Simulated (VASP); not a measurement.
Run report: Zn$_{2}$SnN$_{2}$, geometry relaxation (part 1 of 3)

System: Zn$_{2}$SnN$_{2}$ (I4/mmm, 5 atoms in the cell).
Method: Kohn-Sham DFT of a periodic cell, PBE, VASP PAW PBE potentials, recommended, no spin polarisation (VASP 6.6.1).

The structure was made by swapping elements on the sites of another compound; it need not be a known phase.

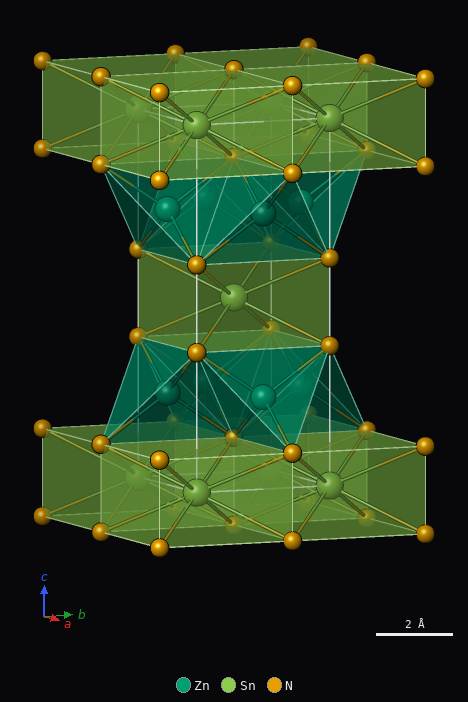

Figure 1. The structure as given in the input (polyhedral view of the cell 2 times as large as that of the calculation, set on its symmetry axes, seen slightly off an axis; polyhedra are completed across the faces of the cell).

## INCAR
```
SYSTEM = Zn2SnN2
PREC = Normal ; ENCUT = 520
EDIFF = 1E-4 ; ISMEAR = 0
SIGMA = 0.15 ; LREAL = .False.
LASPH = .True. ; NELM = 60
ALGO = Fast ; ISIF = 3
LWAVE = .False. ; LCHARG = .False.
GGA = PE ; IBRION = 2
NSW = 24 ; EDIFFG = -0.08
```

## KPOINTS
```
regular mesh
0
Gamma
  5 5 5
  0 0 0
```

## POSCAR
```
Zn2SnN2
1.0
   -1.9365186700      1.9365186700      4.9362485200
    1.9365186700     -1.9365186700      4.9362485200
    1.9365186700      1.9365186700     -4.9362485200
Zn Sn N
2 1 2
Direct
    0.7500000000      0.2500000000      0.5000000000
    0.2500000000      0.7500000000      0.5000000000
    0.0000000000      0.0000000000      0.0000000000
    0.6193447700      0.6193447700      0.0000000000
    0.3806552300      0.3806552300      0.0000000000
```

Machine: 1 thread of Intel Xeon (Granite Rapids), 176 GiB of memory available, shared host.

Launch command:
```bash
cat potpaw_PBE.64/Zn/POTCAR potpaw_PBE.64/Sn_d/POTCAR potpaw_PBE.64/N/POTCAR > POTCAR
mpirun -np 1 vasp_std > vasp.out
```

## OSZICAR
```
N       E                     dE             d eps       ncg     rms          rms(c)
DAV:   1     0.394373324020E+03    0.39437E+03   -0.23466E+04  1016   0.255E+03
DAV:   2     0.358339429636E+02   -0.35854E+03   -0.34787E+03  1016   0.527E+02
DAV:   3    -0.190647600326E+02   -0.54899E+02   -0.52469E+02  1220   0.180E+02
DAV:   4    -0.222258493641E+02   -0.31611E+01   -0.30895E+01  1180   0.416E+01
DAV:   5    -0.223323601776E+02   -0.10651E+00   -0.10612E+00  1300   0.742E+00    0.116E+01
RMM:   6    -0.192888586361E+02    0.30435E+01   -0.21894E+01  1144   0.237E+01    0.921E+00
RMM:   7    -0.185455448742E+02    0.74331E+00   -0.26162E+00  1081   0.129E+01    0.360E+00
RMM:   8    -0.184938920439E+02    0.51653E-01   -0.60779E-01  1104   0.345E+00    0.146E+00
RMM:   9    -0.184957694735E+02   -0.18774E-02   -0.18477E-01  1161   0.200E+00    0.442E-01
RMM:  10    -0.184961931397E+02   -0.42367E-03   -0.52906E-02  1179   0.106E+00    0.195E-01
RMM:  11    -0.184969458403E+02   -0.75270E-03   -0.10949E-02  1167   0.515E-01    0.567E-02
RMM:  12    -0.184973600364E+02   -0.41420E-03   -0.56367E-03   997   0.263E-01    0.479E-02
RMM:  13    -0.184974994178E+02   -0.13938E-03   -0.21554E-03   823   0.176E-01    0.164E-02
RMM:  14    -0.184975968287E+02   -0.97411E-04   -0.11458E-03   670   0.100E-01    0.729E-03
RMM:  15    -0.184976519393E+02   -0.55111E-04   -0.62545E-04   624   0.698E-02
   1 F= -.18497652E+02 E0= -.18490735E+02  d E =-.184977E+02
       N       E                     dE             d eps       ncg     rms          rms(c)
DAV:   1    -0.274071535391E+02   -0.89096E+01   -0.19055E+02  1176   0.173E+02    0.216E+01
RMM:   2    -0.206384636105E+02    0.67687E+01   -0.48470E+01  1091   0.764E+01    0.103E+01
RMM:   3    -0.194834805521E+02    0.11550E+01   -0.72364E+00  1047   0.283E+01    0.440E+00
RMM:   4    -0.191635340634E+02    0.31995E+00   -0.12801E+00  1164   0.795E+00    0.164E+00
RMM:   5    -0.191359082661E+02    0.27626E-01   -0.31918E-01  1341   0.422E+00    0.558E-01
RMM:   6    -0.191378645320E+02   -0.19563E-02   -0.57734E-02  1431   0.196E+00    0.278E-01
RMM:   7    -0.191388301751E+02   -0.96564E-03   -0.13224E-02  1355   0.897E-01    0.109E-01
RMM:   8    -0.191390422973E+02   -0.21212E-03   -0.28119E-03  1301   0.439E-01    0.317E-02
RMM:   9    -0.191390862116E+02   -0.43914E-04   -0.71117E-04   840   0.179E-01
   2 F= -.19139086E+02 E0= -.19134100E+02  d E =-.641434E+00
       N       E                     dE             d eps       ncg     rms          rms(c)
DAV:   1    -0.193283697135E+02   -0.18933E+00   -0.44703E+00  1268   0.309E+01    0.295E+00
RMM:   2    -0.191808596109E+02    0.14751E+00   -0.68888E-01  1031   0.937E+00    0.142E+00
RMM:   3    -0.191610325834E+02    0.19827E-01   -0.86353E-02  1074   0.278E+00    0.608E-01
RMM:   4    -0.191549155673E+02    0.61170E-02   -0.28264E-02  1156   0.150E+00    0.232E-01
RMM:   5    -0.191545752814E+02    0.34029E-03   -0.70338E-03  1178   0.788E-01    0.640E-02
RMM:   6    -0.191546377763E+02   -0.62495E-04   -0.17595E-03  1160   0.342E-01    0.410E-02
RMM:   7    -0.191546684411E+02   -0.30665E-04   -0.52133E-04   791   0.204E-01
   3 F= -.19154668E+02 E0= -.19149901E+02  d E =-.657017E+00
       N       E                     dE             d eps       ncg     rms          rms(c)
DAV:   1    -0.205182788290E+02   -0.13636E+01   -0.87082E+01  1008   0.799E+01    0.825E+00
RMM:   2    -0.197562522018E+02    0.76203E+00   -0.44625E+00  1086   0.213E+01    0.369E+00
RMM:   3    -0.195567938612E+02    0.19946E+00   -0.69031E-01  1086   0.679E+00    0.184E+00
RMM:   4    -0.194959766263E+02    0.60817E-01   -0.22340E-01  1100   0.392E+00    0.639E-01
RMM:   5    -0.194963073696E+02   -0.33074E-03   -0.66381E-02  1153   0.229E+00    0.198E-01
RMM:   6    -0.194973337745E+02   -0.10264E-02   -0.16509E-02  1253   0.903E-01    0.101E-01
RMM:   7    -0.194975762775E+02   -0.24250E-03   -0.34969E-03  1253   0.467E-01    0.459E-02
RMM:   8    -0.194976377256E+02   -0.61448E-04   -0.96004E-04   949   0.219E-01
   4 F= -.19497638E+02 E0= -.19493982E+02  d E =-.342969E+00
       N       E                     dE             d eps       ncg     rms          rms(c)
DAV:   1    -0.207617033073E+02   -0.12641E+01   -0.11119E+02  1008   0.884E+01    0.911E+00
RMM:   2    -0.199297953632E+02    0.83191E+00   -0.56920E+00  1085   0.241E+01    0.403E+00
RMM:   3    -0.196883628331E+02    0.24143E+00   -0.88171E-01  1076   0.767E+00    0.203E+00
RMM:   4    -0.196170256492E+02    0.71337E-01   -0.29324E-01  1106   0.425E+00    0.705E-01
RMM:   5    -0.196171832157E+02   -0.15757E-03   -0.79469E-02  1133   0.258E+00    0.225E-01
RMM:   6    -0.196185321604E+02   -0.13489E-02   -0.22222E-02  1255   0.111E+00    0.122E-01
RMM:   7    -0.196187667684E+02   -0.23461E-03   -0.46074E-03  1192   0.545E-01    0.533E-02
RMM:   8    -0.196188607938E+02   -0.94025E-04   -0.13072E-03  1042   0.240E-01    0.191E-02
RMM:   9    -0.196188772867E+02   -0.16493E-04   -0.28326E-04   674   0.114E-01
   5 F= -.19618877E+02 E0= -.19617819E+02  d E =-.464209E+00
       N       E                     dE             d eps       ncg     rms          rms(c)
DAV:   1    -0.242809053664E+02   -0.46620E+01   -0.91000E+01  1140   0.178E+02    0.145E+01
RMM:   2    -0.203222772391E+02    0.39586E+01   -0.11930E+01  1073   0.424E+01    0.668E+00
RMM:   3    -0.197729803924E+02    0.54930E+00   -0.13985E+00  1096   0.123E+01    0.315E+00
RMM:   4    -0.196212839178E+02    0.15170E+00   -0.34939E-01  1153   0.559E+00    0.764E-01
RMM:   5    -0.196159855039E+02    0.52984E-02   -0.81057E-02  1236   0.231E+00    0.350E-01
RMM:   6    -0.196146989992E+02    0.12865E-02   -0.17216E-02  1147   0.141E+00    0.976E-02
RMM:   7    -0.196151333508E+02   -0.43435E-03   -0.63578E-03  1242   0.661E-01    0.725E-02
RMM:   8    -0.196151990430E+02   -0.65692E-04   -0.13996E-03   997   0.278E-01    0.375E-02
RMM:   9    -0.196152146276E+02   -0.15585E-04   -0.28325E-04   679   0.115E-01
   6 F= -.19615215E+02 E0= -.19613853E+02  d E =0.366266E-02
       N       E                     dE             d eps       ncg     rms          rms(c)
DAV:   1    -0.210013577612E+02   -0.13862E+01   -0.21426E+01  1180   0.762E+01    0.797E+00
RMM:   2    -0.198538732411E+02    0.11475E+01   -0.49676E+00  1079   0.258E+01    0.338E+00
RMM:   3    -0.197196603836E+02    0.13421E+00   -0.47011E-01  1063   0.696E+00    0.151E+00
RMM:   4    -0.196786133467E+02    0.41047E-01   -0.16028E-01  1127   0.314E+00    0.463E-01
RMM:   5    -0.196769089060E+02    0.17044E-02   -0.33785E-02  1190   0.158E+00    0.167E-01
RMM:   6    -0.196766566795E+02    0.25223E-03   -0.79401E-03  1155   0.747E-01    0.801E-02
RMM:   7    -0.196767899650E+02   -0.13329E-03   -0.24035E-03  1250   0.437E-01    0.359E-02
RMM:   8    -0.196768335285E+02   -0.43563E-04   -0.52265E-04   835   0.168E-01
   7 F= -.19676834E+02 E0= -.19675652E+02  d E =-.579562E-01
       N       E                     dE             d eps       ncg     rms          rms(c)
DAV:   1    -0.196900929567E+02   -0.13303E-01   -0.22874E-01  1168   0.830E+00    0.790E-01
RMM:   2    -0.196783207528E+02    0.11772E-01   -0.43524E-02  1068   0.248E+00    0.345E-01
RMM:   3    -0.196769762344E+02    0.13445E-02   -0.39280E-03  1073   0.576E-01    0.149E-01
RMM:   4    -0.196765882865E+02    0.38795E-03   -0.14641E-03  1061   0.315E-01    0.535E-02
RMM:   5    -0.196765714176E+02    0.16869E-04   -0.33609E-04   691   0.167E-01
   8 F= -.19676571E+02 E0= -.19675402E+02  d E =-.576941E-01
```

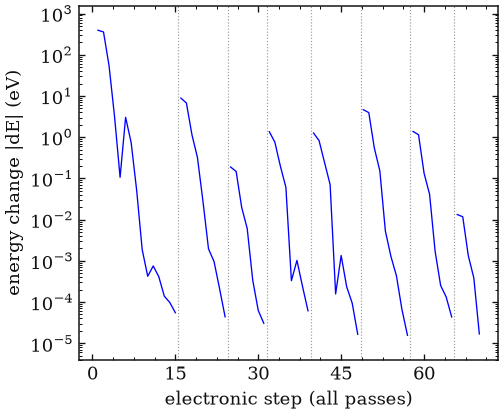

Figure 2. Convergence of the self-consistent field: energy change |dE| against the electronic step. Each stretch between dotted lines is the SCF of one geometry step of a relaxation. The 8 ionic steps take 5 to 15 electronic steps each. The density is held fixed in the first few steps, and dE rises again when its update begins.

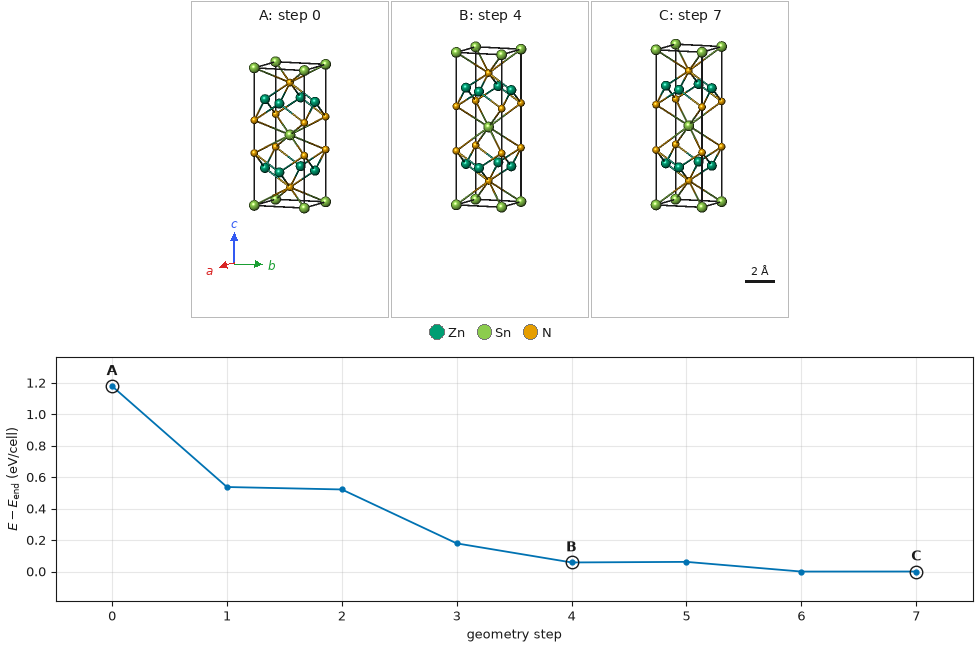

Figure 3. Frames of the relaxation (ball-and-stick view of the cell 2 times as large as that of the calculation, set on its symmetry axes, seen slightly off an axis) above the curves, on which the letters mark them (steps are counted from 0).

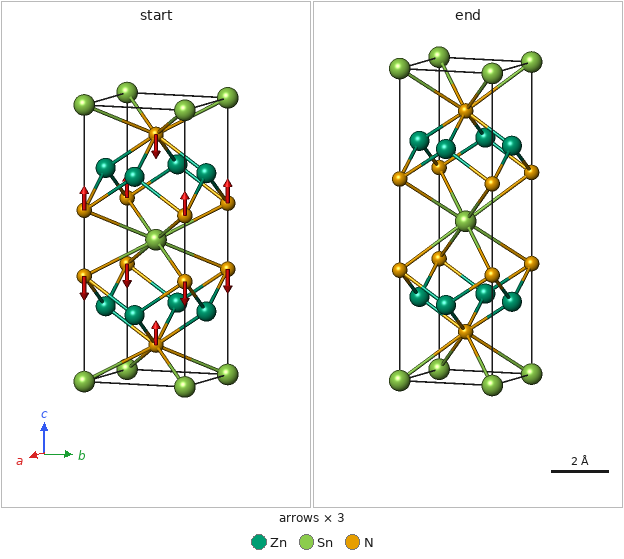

Figure 4. Before (left) and after (right) the relaxation, at one scale (ball-and-stick view of the cell 2 times as large as that of the calculation, set on its symmetry axes, seen slightly off an axis). The red arrows give the displacements (without the part carried along by the change of the cell), magnified 3 times. The largest moves relative to the cell, 0.30 Å, are those of N4 and N5. Zn and Sn stay in place. Cell: a = b 3.873 → 3.560 Å (−8.1 %), c 9.872 → 11.135 Å (+12.8 %). Volume −4.7 %. Among the contacts that change: Zn1–N4 2.327 → 2.122 Å, Sn3–N4 2.981 → 2.998 Å. The space group stays I4/mmm (No. 139). Over 7 geometry steps the energy falls by 1.179 eV per cell of the calculation. Largest force component: 1.7 eV/Å at the start, 0.017 eV/Å at the end. (Atoms are counted from 1 in the order of the input.)

## Parts of OUTCAR
```
SYSTEM = Zn2SnN2
   PREC = Normal
   ENCUT = 520
   EDIFF = 1E-4
   ISMEAR = 0
   LREAL = .False.
   LASPH = .True.
   NELM = 60
   ISIF = 3
   GGA = PE
   IBRION = 2
   NSW = 24
   EDIFFG = -0.08

 ion  position               nearest neighbor table
   1  0.750  0.250  0.500-   5 2.33   4 2.33   5 2.33   4 2.33   2 2.74   2 2.74   2 2.74   2 2.74
                             3 3.14   3 3.14   3 3.14   3 3.14
   2  0.250  0.750  0.500-   5 2.33   4 2.33   5 2.33   4 2.33   1 2.74   1 2.74   1 2.74   1 2.74
                             3 3.14   3 3.14   3 3.14   3 3.14
   3  0.000  0.000  0.000-   1 3.14   2 3.14   1 3.14   2 3.14   1 3.14   2 3.14   1 3.14   2 3.14

   4  0.619  0.619  0.000-   2 2.33   1 2.33   1 2.33   2 2.33
   5  0.381  0.381  0.000-   1 2.33   2 2.33   2 2.33   1 2.33

  LATTYP: Found a body centered tetragonal cell.
 ALAT       =     3.8730373400
 C/A-ratio  =     2.5490322384

  Lattice vectors:

 A1 = (  -1.9365186700,   1.9365186700,   4.9362485200)
 A2 = (   1.9365186700,  -1.9365186700,   4.9362485200)
 A3 = (   1.9365186700,   1.9365186700,  -4.9362485200)

Analysis of symmetry for initial positions (statically):
=====================================================================
 Subroutine PRICEL returns:
 Original cell was already a primitive cell.

 Routine SETGRP: Setting up the symmetry group for a
 body centered tetragonal supercell.

 Subroutine GETGRP returns: Found 16 space group operations
 (whereof 16 operations were pure point group operations)
 out of a pool of 16 trial point group operations.

The static configuration has the point symmetry D_4h.

Analysis of symmetry for dynamics (positions and initial velocities):
=====================================================================
 Subroutine PRICEL returns:
 Original cell was already a primitive cell.

 Routine SETGRP: Setting up the symmetry group for a
 body centered tetragonal supercell.

 Subroutine GETGRP returns: Found 16 space group operations
 (whereof 16 operations were pure point group operations)
 out of a pool of 16 trial point group operations.

The dynamic configuration has the point symmetry D_4h.

 Subroutine INISYM returns: Found 16 space group operations
 (whereof 16 operations are pure point group operations),
 and found     1 'primitive' translations

----------------------------------------------------------------------------------------

                                     Primitive cell

  volume of cell :      74.0458

  direct lattice vectors                    reciprocal lattice vectors
    -1.936518670  1.936518670  4.936248520     0.000000000  0.258195290  0.101291497
     1.936518670 -1.936518670  4.936248520     0.258195290  0.000000000  0.101291497
     1.936518670  1.936518670 -4.936248520     0.258195290  0.258195290  0.000000000

  length of vectors
     5.645064975  5.645064975  5.645064975     0.277353160  0.277353160  0.365143281

  position of ions in fractional coordinates (direct lattice)
     0.750000000  0.250000000  0.500000000
     0.250000000  0.750000000  0.500000000
     0.000000000  0.000000000  0.000000000
     0.619344770  0.619344770  0.000000000
     0.380655230  0.380655230  0.000000000

  ion indices of the primitive-cell ions
   primitive index   ion index
                 1           1
                 2           2
                 3           3
                 4           4
                 5           5

----------------------------------------------------------------------------------------

 KPOINTS: regular mesh

Automatic generation of k-mesh.
 Grid dimensions read from file:
 generate k-points for:    5    5    5

 Generating k-lattice:

  Cartesian coordinates                     Fractional coordinates (reciprocal lattice)
     0.000000000  0.051639058  0.020258299     0.200000000 -0.000000000  0.000000000
     0.051639058  0.000000000  0.020258299    -0.000000000  0.200000000  0.000000000
     0.051639058  0.051639058  0.000000000     0.000000000  0.000000000  0.200000000

  Length of vectors
     0.055470632  0.055470632  0.073028656

  Shift w.r.t. Gamma in fractional coordinates (k-lattice)
     0.000000000  0.000000000  0.000000000

 Subroutine IBZKPT returns following result:
 ===========================================

 Found     18 irreducible k-points:

 Following reciprocal coordinates:
            Coordinates               Weight
  0.000000  0.000000  0.000000      1.000000
  0.200000  0.000000 -0.000000      8.000000
  0.400000  0.000000 -0.000000      8.000000
  0.200000  0.200000 -0.000000      8.000000
  0.400000  0.200000 -0.000000     16.000000
 -0.400000  0.200000 -0.000000     16.000000
 -0.200000  0.200000  0.000000      4.000000
  0.400000  0.400000 -0.000000      8.000000
 -0.400000  0.400000  0.000000      4.000000
  0.200000  0.200000  0.200000      8.000000
 -0.200000  0.200000  0.200000      4.000000
 -0.400000  0.400000  0.200000      8.000000
 -0.200000  0.400000  0.200000      8.000000
 -0.400000 -0.400000  0.200000      8.000000
 -0.200000 -0.400000  0.200000      8.000000
 -0.200000 -0.200000  0.200000      2.000000
 -0.400000  0.400000  0.400000      4.000000
 -0.400000 -0.400000  0.400000      2.000000
```

The PBE cell relaxation behind this (5 atoms in its input) needed 68 s of wall time on one MPI rank of Intel Xeon 6975P-C (Granite Rapids). The machine was shared with other jobs.
